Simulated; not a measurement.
**Collinear magnetic orders of LiMnN2**

A self-consistent run ends on one state, which hangs on the start. Several orders of LiMnN2 are therefore started and their energies compared.

Main program and level: unnamed code; PBEsol with U = 4 eV on Mn d; plane-wave spin-polarised DFT, collinear, default PAW files, self-consistent single point.

### Step 1. The structure

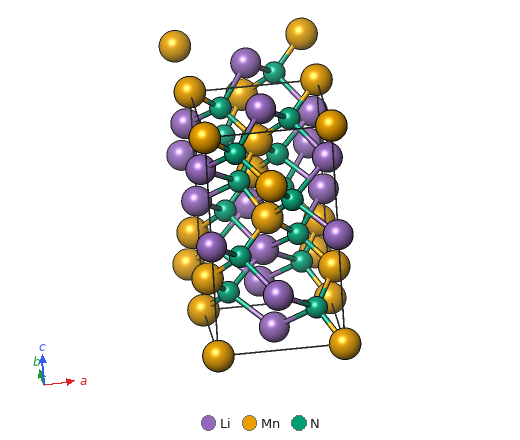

The cell as given, slightly off an axis (lithium purple, manganese orange, nitrogen teal). 1×2×1 cells are drawn. This picture shows the conventional cell, with its axes. Bonds to atoms that aren't drawn are left out. Some periodic images of atoms are drawn too.

As a file:

```cif
data_structure
_symmetry_space_group_name_H-M 'P 1'
_symmetry_Int_Tables_number 1
_cell_length_a 5.2925
_cell_length_b 5.2925
_cell_length_c 5.2925
_cell_angle_alpha 128.946
_cell_angle_beta 128.946
_cell_angle_gamma 75.097
_cell_volume 87.30
loop_
_atom_site_label
_atom_site_type_symbol
_atom_site_fract_x
_atom_site_fract_y
_atom_site_fract_z
_atom_site_occupancy
Li1 Li 0.25000 0.75000 0.50000 1
Li2 Li 0.50000 0.50000 0.00000 1
Mn3 Mn 0.75000 0.25000 0.50000 1
Mn4 Mn 0.00000 0.00000 0.00000 1
N5 N 0.37500 0.94348 0.06848 1
N6 N 0.87500 0.30652 0.93152 1
N7 N 0.05652 0.12500 0.43152 1
N8 N 0.69348 0.62500 0.56848 1
```

### Step 2. Run 1 (ferro ++)

The first start has every moment pointing the same way.

input.yaml reads:

```yaml
crystal:
  lattice:
    - [-2.2806903281, 2.2806903281, 4.1960619754]
    - [2.2806903281, -2.2806903281, 4.1960619754]
    - [2.2806903281, 2.2806903281, -4.1960619754]
  atoms:
    - { symbol: Li, position: [0.25, 0.75, 0.5] }
    - { symbol: Li, position: [0.5, 0.5, 0.0] }
    - { symbol: Mn, position: [0.75, 0.25, 0.5], spin: 4.5 }
    - { symbol: Mn, position: [0.0, 0.0, 0.0], spin: 4.5 }
    - { symbol: "N", position: [0.375, 0.943481, 0.068481] }
    - { symbol: "N", position: [0.875, 0.306519, 0.931519] }
    - { symbol: "N", position: [0.056519, 0.125, 0.431519] }
    - { symbol: "N", position: [0.693481, 0.625, 0.568481] }
magnetization:
  spin_polarized: true
kpoints:
  mp_grid: { grid: [8, 8, 8] }
hamiltonian:
  xc: pbesol
  hubbard:
    sites: [{ species: Mn, l: d, u_eff: 4.0 }]
    projectors: ortho-atomic
scf:
  occupations: { method: fermi_dirac, width: 0.1 }
checkpoint:
  write: ground.run
  compress: false
  write_wavefunctions: false
  write_every: 100000
output:
  write_density: true
  write_potential: true
  elf: true
  volumetric_format: npy
```

Started as:

```bash
$ dft run input.yaml --threads 4 --pin off --max-ram 8192MiB --backend cpu --events-out ev --progress --plain --runs-dir out
```

Numbers of over 12 decimals in the logs are rounded to 6 here.

Output:

```text
Engine: dft, aarch64-unknown-linux-gnu
Pseudopotentials: kind: paw
Pseudopotential: Li, paw, valence charge 3, recommended cutoff 420 eV (normal), Li.paw
Pseudopotential: Mn, paw, valence charge 15, recommended cutoff 420 eV (normal), Mn.paw
Pseudopotential: N, paw, valence charge 5, recommended cutoff 420 eV (normal), N.paw
Functional definition: PBEsol
  exchange = pbesol_x
  correlation = pbesol_c
Crystal: 8 atoms, lattice volume = 87.304 Å³
Basis set: ecut = 420 eV, 1687 PW (Γ)
Bands: 41, of which v1, the nominal top of the filled ones, is band 28 counted from 1 (27 counted from 0)
Symmetry: 8 space group operations
Space group: I-42d (ITA 122), of the structure as read, at distance tolerance 4.4e-5 Å
Magnetic group: BNS 122.333 (UNI 993), of the structure as read, at distance tolerance 4.4e-5 Å
k-points: 59 of 512 (time reversal used)
Non-local potential: Li, projectors of the file, l = 0: 3, l = 1: 2, l = 2: 1
Non-local potential: Mn, projectors of the file, l = 0: 3, l = 1: 2, l = 2: 3, l = 3: 1
Non-local potential: N, projectors of the file, l = 0: 2, l = 1: 2, l = 2: 1
PAW form: soft (Blöchl's): semilocal exchange-correlation on the pseudo side does not see the compensation charge
PAW frozen core: Mn, regenerated for the run's functional, and the local potential with it (the file was generated under x = pbe(κ = 0.804, μ = 0.219515), c = pbe(β = 0.066725))
PAW frozen core: N, regenerated for the run's functional, and the local potential with it (the file was generated under x = pbe(κ = 0.804, μ = 0.219515), c = pbe(β = 0.066725))
PAW one-centre angular grid: Li, 110 points (default); XC on 64 Gauss nodes
PAW one-centre angular grid: Mn, 590 points (default); XC on 64 Gauss nodes
PAW one-centre angular grid: N, 110 points (default); XC on 64 Gauss nodes
Initial density: superposition of atomic densities (chi_scale 0.1, normalization cell, long waves kept (reshape's long-wave potential 0.01 eV rms))
Starting moments: Σ|m| = 9 μB on 2 of 8 sites
Initial wavefunctions: pseudopotential atomic-orbital guess
Functional: x = pbesol(κ = 0.804, μ = 0.123457), c = pbesol(β = 0.046)
SCF iter   1: F=—  HF=-9650.535249 eV  |F-HF|=—  |Δ(HF+E_count)|=         —  Δρ=1.04e-1 (↑4.83e-2 ↓1.04e-1)  dr2=5.48e0  dr2_m=4.13e0  M=4.006 μB ∫|m|=8.233 μB  β_m=0.30  ethr=3.10e-3  ⟨swp⟩=6.7  Hψ=18738  notcnv=0  defer=22
preconditioner: auto → Kerker (q_TF=auto, 2.534 Å⁻¹)  [metal: Δε(μ)=0.006 eV  Ē_g=11.332 eV  σ=0.100 eV  W_gap=0.01  n_scr=22 (ndim 8)  ℏωp=23.8 eV  f_vac=0.000  D(μ)=2.29/eV (n_scr^D=14)]
spin=Collinear: Kerker preconditioning applied to the charge; magnetization (m = ρ↑ − ρ↓) channel mixes plain (no charge-response kernel on spin).
SCF iter   2: F=—  HF=-9651.250951 eV  |F-HF|=—  |Δ(HF+E_count)|=   7.16e-1  Δρ=6.77e-2 (↑5.42e-2 ↓6.77e-2)  dr2=1.82e0  dr2_m=2.67e0  M=4.000 μB ∫|m|=7.911 μB  β_m=0.30  ethr=3.10e-3  ⟨swp⟩=2.1  Hψ=7957  notcnv=0  defer=323
SCF iter   3: F=—  HF=-9651.761221 eV  |F-HF|=—  |Δ(HF+E_count)|=   5.10e-1  Δρ=4.93e-2 (↑4.23e-2 ↓4.93e-2)  dr2=7.43e-1  dr2_m=1.55e0  M=4.000 μB ∫|m|=7.688 μB  β_m=0.30  ethr=3.10e-3  ⟨swp⟩=2.1  Hψ=5767  notcnv=0  defer=323
SCF iter   4: F=—  HF=-9652.067192 eV  |F-HF|=—  |Δ(HF+E_count)|=   3.06e-1  Δρ=3.96e-2 (↑3.96e-2 ↓3.17e-2)  dr2=1.07e-1  dr2_m=9.83e-1  M=4.000 μB ∫|m|=7.473 μB  β_m=0.30  ethr=1.33e-3  ⟨swp⟩=2.5  Hψ=8138  notcnv=0  defer=323
SCF iter   5: F=—  HF=-9652.307931 eV  |F-HF|=—  |Δ(HF+E_count)|=   2.41e-1  Δρ=2.75e-2 (↑2.38e-2 ↓2.75e-2)  dr2=2.39e-2  dr2_m=5.24e-1  M=4.000 μB ∫|m|=7.361 μB  β_m=0.30  ethr=1.91e-4  ⟨swp⟩=2.1  Hψ=8670  notcnv=0  defer=325
SCF iter   6: F=—  HF=-9652.440557 eV  |F-HF|=—  |Δ(HF+E_count)|=   1.33e-1  Δρ=2.09e-2 (↑2.09e-2 ↓2.04e-2)  dr2=4.56e-3  dr2_m=3.40e-1  M=4.000 μB ∫|m|=7.221 μB  β_m=0.30  ethr=4.26e-5  ⟨swp⟩=2.0  Hψ=6856  notcnv=0  defer=325
SCF iter   7: F=—  HF=-9652.523968 eV  |F-HF|=—  |Δ(HF+E_count)|=   8.34e-2  Δρ=1.71e-2 (↑1.55e-2 ↓1.71e-2)  dr2=2.59e-3  dr2_m=2.13e-1  M=4.000 μB ∫|m|=7.107 μB  β_m=0.30  ethr=8.13e-6  ⟨swp⟩=2.0  Hψ=7792  notcnv=0  defer=325
SCF iter   8: F=—  HF=-9652.573619 eV  |F-HF|=—  |Δ(HF+E_count)|=   4.97e-2  Δρ=1.35e-2 (↑1.31e-2 ↓1.35e-2)  dr2=7.60e-4  dr2_m=1.42e-1  M=4.000 μB ∫|m|=7.003 μB  β_m=0.30  ethr=4.62e-6  ⟨swp⟩=2.3  Hψ=7879  notcnv=0  defer=324
Mixer restart at iter 8: flushing history
spin-set hold released at iteration 8 (site moments contracting): the magnetisation degrees of freedom join the quasi-Newton model from the next iteration; the mixer history was flushed
SCF iter   9: F=—  HF=-9652.605427 eV  |F-HF|=—  |Δ(HF+E_count)|=   3.18e-2  Δρ=1.10e-2 (↑1.08e-2 ↓1.10e-2)  dr2=4.95e-4  dr2_m=9.55e-2  M=4.000 μB ∫|m|=6.915 μB  β_m=0.49  ethr=1.36e-6  ⟨swp⟩=2.0  Hψ=7698  notcnv=0  defer=324
[...]
SCF 1 converged in 16 iterations: F = -9652.680003 eV  dr2 = 2.20e-8
  greatest PAW one-centre occupation: 1.000 electrons in one spin orbital (limit 2), on the Mn atom at site 3 (counted from 0), in its partial waves of l = 1
Symmetry: 2 space group operations
k-points: 150 of 512 (time reversal used)
Initial density: read from a saved state, or passed on in memory by an earlier SCF of this step, an earlier step, the calling program or the single point that the run made first
Starting moments: Σ|m| = 9 μB on 2 of 8 sites; this step starts from the density that it was given
[...]
preconditioner: auto → Kerker (q_TF=auto, 2.534 Å⁻¹)  [metal: Δε(μ)=0.003 eV  Ē_g=10.848 eV  σ=0.100 eV  W_gap=0.01  n_scr=22 (ndim 8)  ℏωp=23.8 eV  f_vac=0.004  D(μ)=2.19/eV (n_scr^D=14)]
spin=Collinear: Kerker preconditioning applied to the charge; magnetization (m = ρ↑ − ρ↓) channel mixes plain (no charge-response kernel on spin).
[...]
SCF 2 converged in 6 iterations: F = -9652.680003 eV  dr2 = 9.91e-9
an SCF from another whole filling of 2 corrected shells (6 electrons), with 6 of the crystal's symmetry operations given up (150 k-points in place of 59), reached no lower state that the run goes on to. This is no proof of a minimum. Whole fillings of corrected shells: 1 of 1 tried, 0 with no close
Symmetry: 1 space group operations
k-points: 260 of 512 (time reversal used)
Starting moments: Σ|m| = 10 μB on 2 of 8 sites
[...]
preconditioner: auto → Kerker (q_TF=auto, 2.534 Å⁻¹)  [metal: Δε(μ)=0.051 eV  Ē_g=11.531 eV  σ=0.100 eV  W_gap=0.13  n_scr=22 (ndim 8)  ℏωp=23.8 eV  f_vac=0.000  D(μ)=2.36/eV (n_scr^D=14)]
spin=Collinear: Kerker preconditioning applied to the charge; magnetization (m = ρ↑ − ρ↓) channel mixes plain (no charge-response kernel on spin).
[...]
SCF iter  13: F=—  HF=-9662.299052 eV  |F-HF|=—  |Δ(HF+E_count)|=         —  Δρ=1.71e-1 (↑1.71e-1 ↓1.63e-1)  dr2=8.78e-2  dr2_m=2.22e1  M=0.027 μB ∫|m|=3.795 μB  β_m=1.00  ethr=5.14e-9  ⟨swp⟩=2.2  Hψ=28238  notcnv=0  defer=1060
Mixer restart at iter 13: flushing history
SCF iter  14: F=—  HF=-9652.258982 eV  |F-HF|=—  |Δ(HF+E_count)|=    1.00e1  Δρ=3.16e-2 (↑2.53e-2 ↓3.16e-2)  dr2=2.71e0  dr2_m=1.88e-2  M=0.051 μB ∫|m|=3.627 μB  β_m=0.81  ethr=8.93e-5  ⟨swp⟩=3.8  Hψ=52910  notcnv=0  defer=1060
SCF iter  15: F=—  HF=-9653.929588 eV  |F-HF|=—  |Δ(HF+E_count)|=    1.67e0  Δρ=7.20e-2 (↑7.20e-2 ↓6.81e-2)  dr2=1.60e1  dr2_m=3.58e-2  M=0.300 μB ∫|m|=3.496 μB  β_m=0.51  ethr=8.93e-5  ⟨swp⟩=3.9  Hψ=68538  notcnv=0  defer=1164  recentre
SCF iter  16: F=—  HF=-9652.016230 eV  |F-HF|=—  |Δ(HF+E_count)|=    1.91e0  Δρ=6.38e-3 (↑6.38e-3 ↓3.49e-3)  dr2=2.16e-2  dr2_m=1.53e-2  M=0.086 μB ∫|m|=3.592 μB  β_m=0.63  ethr=8.93e-5  ⟨swp⟩=3.8  Hψ=58776  notcnv=0  defer=888
SCF iter  17: F=—  HF=-9652.027063 eV  |F-HF|=—  |Δ(HF+E_count)|=         —  Δρ=6.46e-3 (↑5.30e-3 ↓6.46e-3)  dr2=9.57e-2  dr2_m=7.30e-3  M=0.119 μB ∫|m|=3.534 μB  ethr=3.86e-5  ⟨swp⟩=2.0  Hψ=43356  notcnv=0  defer=1212
Mixer restart at iter 17: flushing history
SCF iter  18: F=—  HF=-9652.680003 eV  |F-HF|=—  |Δ(HF+E_count)|=         —  Δρ=7.19e-6 (↑7.19e-6 ↓6.43e-6)  dr2=1.47e-7  dr2_m=9.70e-10  M=3.999 μB ∫|m|=6.240 μB  β_m=0.63  ethr=5.14e-9  ⟨swp⟩=4.0  Hψ=48236  notcnv=0  defer=311
SCF iter  19: F=—  HF=-9652.680003 eV  |F-HF|=—  |Δ(HF+E_count)|=   5.63e-8  Δρ=1.09e-5 (↑1.09e-5 ↓7.52e-6)  dr2=2.82e-7  dr2_m=2.87e-9  M=3.999 μB ∫|m|=6.240 μB  β_m=0.63  ethr=2.63e-10  ⟨swp⟩=2.5  Hψ=37115  notcnv=0  defer=311
SCF iter  20: F=-9652.680003 eV  HF=-9652.680003 eV  |F-HF|=1.43e-8  |Δ(HF+E_count)|=   1.74e-8  Δρ=2.46e-6 (↑2.27e-6 ↓2.46e-6)  dr2=2.32e-8  dr2_m=2.69e-10  M=3.999 μB ∫|m|=6.240 μB  ethr=1.79e-10  ⟨swp⟩=6.4  Hψ=74776  notcnv=0
SCF 3 converged in 20 iterations: F = -9652.680003 eV  dr2 = 2.32e-8
  greatest PAW one-centre occupation: 1.000 electrons in one spin orbital (limit 2), on the Mn atom at site 2 (counted from 0), in its partial waves of l = 1
an SCF from ferromagnetic starting moments (0.00, 0.00, 5.00, 5.00, 0.00, 0.00, 0.00, 0.00 Bohr magnetons, atom by atom) closed no lower than the state that the run had reached (-0.00 meV in free energy), which stands; the SCF set out from the atoms and, under a Hubbard term, can stand on another filling of the shells than the run's state, so that by this SCF it is not known whether that order lies lower
SCF converged after 16 iterations
Magnetization: 3.9994 μB (29.9997 up, 26.0003 down)
Absolute magnetization: 6.2405 μB (∫|ρ↑−ρ↓|, with the PAW one-centre terms)
Spin contamination: 0.5693 ħ² per cell (⟨S²⟩ above its minimum at these occupations)
Per-site moments (μB) at R_I (Å): [(-0.000111369, 0.876133), (-0.000111369, 0.876133), (2.066011, 0.724682), (2.066011, 0.724682), (-0.228016, 0.724682), (-0.228016, 0.724682), (-0.228016, 0.724682), (-0.228016, 0.724682)]
Free energy (F): -9652.680003 eV
Harris-Foulkes:  -9652.680003 eV  (|F-HF|=5.05e-9)
Internal energy: -9652.623870 eV  (E = F + TS)
E sigma→0 (E₀):  -9652.651936 eV
Entropy (-TS):   -0.056133 eV (-7.017 meV/atom)
Fermi energy:    7.623948 eV
--- Per-component energies (eV) ---
  E_band       = -876.689004
  E_kinetic    = 1167.980723
  E_local      = -6654.860714  (includes V_loc(G=0)·N_el)
  E_nonlocal   = 593.478544
  E_hartree    = 2659.757011
  E_xc         = -484.919899
  E_vxc        = -621.455147  (∫ρ·V_xc dr)
  E_hubbard    = 7.025079  (on-site DFT+U / exact-exchange correction)
  E_vhub       = -8.162881  (the Hubbard potential's part of the band-sum identity)
  E_paw        = -3057.308043  (= ΣΔE_a)
  E_vpaw       = -673.178410  (= ΣTr[D̂ρ^β])
  E_aug_tail   = 0.000360  (compensation charges beyond the density's cutoff)
  E_ewald      = -3884.228626
  E_core_change = 0.451696  (= ΣΔE_core)
  E_smearing   = -0.056133  (= −TS)
  E_closure    = -0.000000  (closes the sum)
  Σ components = -9652.680003   (vs F -9652.680003, Δ=0.00e0)
--- Band table (eV; the first three rows and the last of 118) ---
  k-point 0 ↑: bands = [... 24 lower, 4.5846, 5.7025, 5.7025, 6.0957, 6.2359, 6.5234, 6.5234, 7.3593, ... 9 higher]
  k-point 1 ↑: bands = [... 24 lower, 4.6962, 5.0220, 5.9268, 6.1123, 6.1980, 6.5619, 7.1927, 7.7639, ... 9 higher]
  k-point 2 ↑: bands = [... 24 lower, 4.5023, 4.9887, 5.4606, 6.1585, 6.6812, 7.0520, 8.1024, 8.2163, ... 9 higher]
  k-point 58 ↓: bands = [... 24 lower, 5.9017, 5.9017, 8.8503, 8.8503, 10.1661, 10.1661, 10.2550, 10.2550, ... 9 higher]
Occupation matrices written to <dir>
```

The job ended after 4 min (4 threads of Arm Neoverse V2, shared host; peak memory 2.7 GiB).

The column dr2 measures how far the density is from self-consistency, as an energy; F and HF (Harris–Foulkes) agree once it is small.

Site moment by atom:

| atom | site moment (μB) |
| --- | --- |
| Li1 | 0.00 |
| Li2 | 0.00 |
| Mn3 | 2.07 |
| Mn4 | 2.07 |
| N5 | -0.23 |
| N6 | -0.23 |
| N7 | -0.23 |
| N8 | -0.23 |

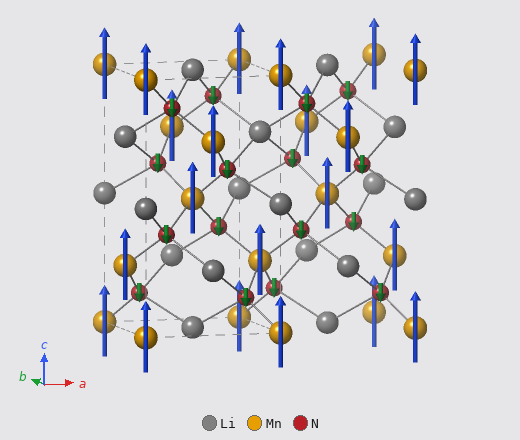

Site moment as arrows, the longest 2.07 μB. Up and down stand for the sign. Arrows give size and sign along the axis of quantisation, drawn up and down the page. Each arrow also spans its atom, so small moments look longer than they are. The two directions have two colours. Bonds to atoms that aren't drawn are left out. 2×1×1 conventional cells are drawn. Some periodic images of atoms are drawn too.

The run ends ferromagnetic, with moments up to 2.07 μB.

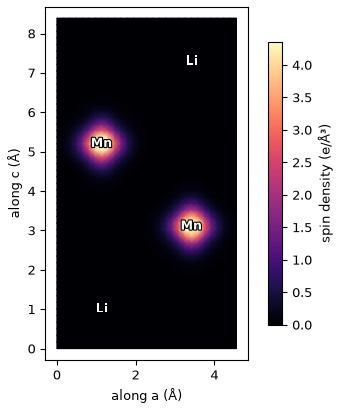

Spin density in the ac plane of the conventional cell at fractional y = 0.000, with atoms of Li and Mn within 0.2 Å of it. The map starts off the cell's origin, so that atoms lie inside it.

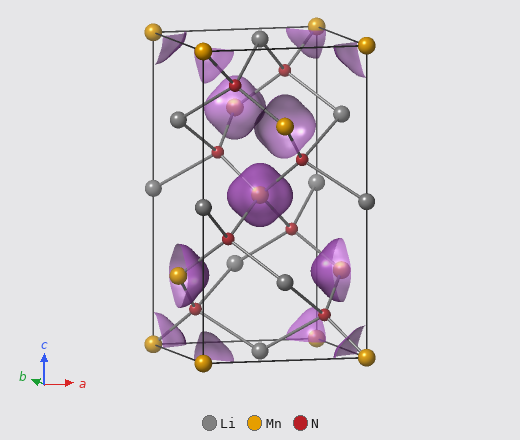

Surface of spin density = 0.23 e/Å³, which holds about 70 % of the integral of its size. Bonds to atoms that aren't drawn are left out.

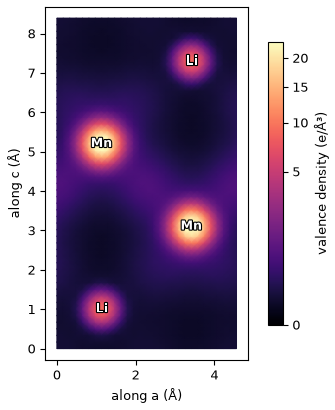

Valence density in the ac plane of the conventional cell at fractional y = 0.000, with atoms of Li and Mn within 0.2 Å of it. It is the smooth field of the valence electrons, not physical close to the nuclei. The map starts off the cell's origin, so that atoms lie inside it. The colour scale is stretched toward low values.

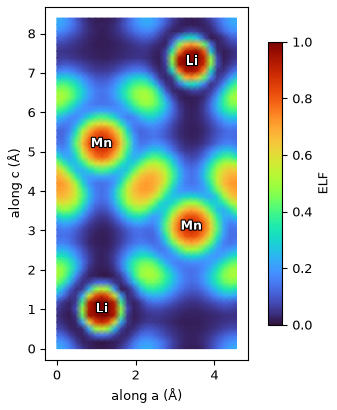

ELF in the ac plane of the conventional cell at fractional y = 0.000, with atoms of Li and Mn within 0.2 Å of it. It is the smooth field of the valence electrons, not physical close to the nuclei. The map starts off the cell's origin, so that atoms lie inside it.

(Part 1 of 3 ends here.)

[Logs and program files are shortened in this print: banners, set-up blocks, solver, clock and traceback lines can be left out without a mark of their own.]

[Logs are printed without paths, hosts, clocks, repeated set-up lines and the standing remarks that a program may print on its own settings, such as how far it seeks lower states.]

[Hosts, paths, dates, database ids (printed as entryN), source tags and the programs' standing remarks are cut or masked in the printed files.]

[Where a cell is said to come from a database of computed structures, the database is the Materials Project.]
